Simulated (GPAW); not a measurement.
# The Pd L₃ absorption edge of TiPd

TiPd (space group Pm3̄m, No. 221); a = 3.180 Å. Nearest to the absorbing atom are eight Ti at 2.75 Å and six Pd at 3.18 Å. GPAW gave the spectrum, with LDA and dipole transitions into the empty bands. One of the 18 atoms of the repeated cell carries a core hole, and the excited electron sits in the lowest empty state. The lines are broadened by a Gaussian of 2.25 eV full width that widens to 3.5 eV at 25 eV.

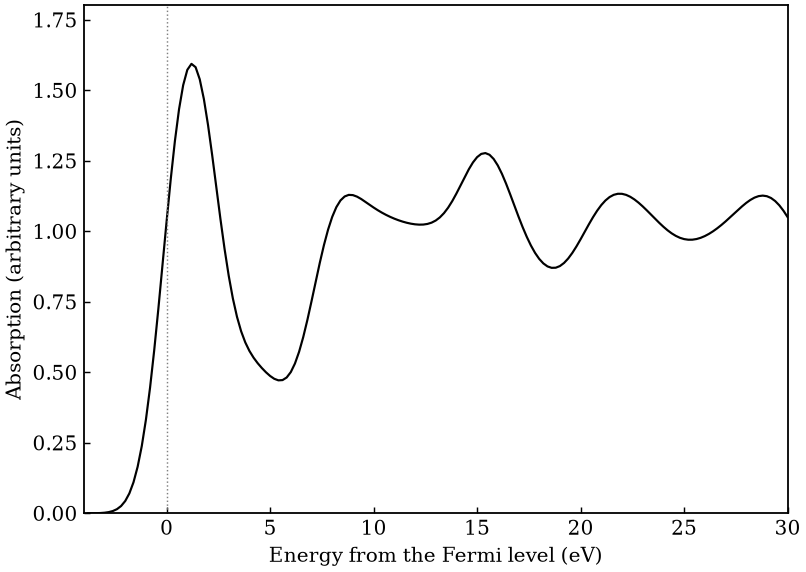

## Questions

1. Which states does this edge probe?
2. At what energy does the absorption peak in the range shown?

## Answers

1. From a 2p level the dipole rule allows empty d and s states of the Pd atom; the d states dominate as a rule.
2. 1.2 eV above the Fermi level.

Only the L₃ part is shown: the L₂ edge isn't added. Only 7.1 Å part a hole from its images, so a larger cell could change the shape somewhat.

Values given without a source come from calculations.

What the underlying runs cost (GPAW, LDA, TiPd, cutoff 430 eV), all on 4 MPI ranks of Arm Neoverse V2, shared host:

| run | atoms | k-mesh | spectrum's k-mesh | empty bands | core hole | wall time |
| --- | --- | --- | --- | --- | --- | --- |
| SCF | 2 | 8×8×8 | – | – | – | 6.1 s |
| core-level spectrum | 18 | 4×4×4 | 4×4×4 | 265 | XCH | 11 min |
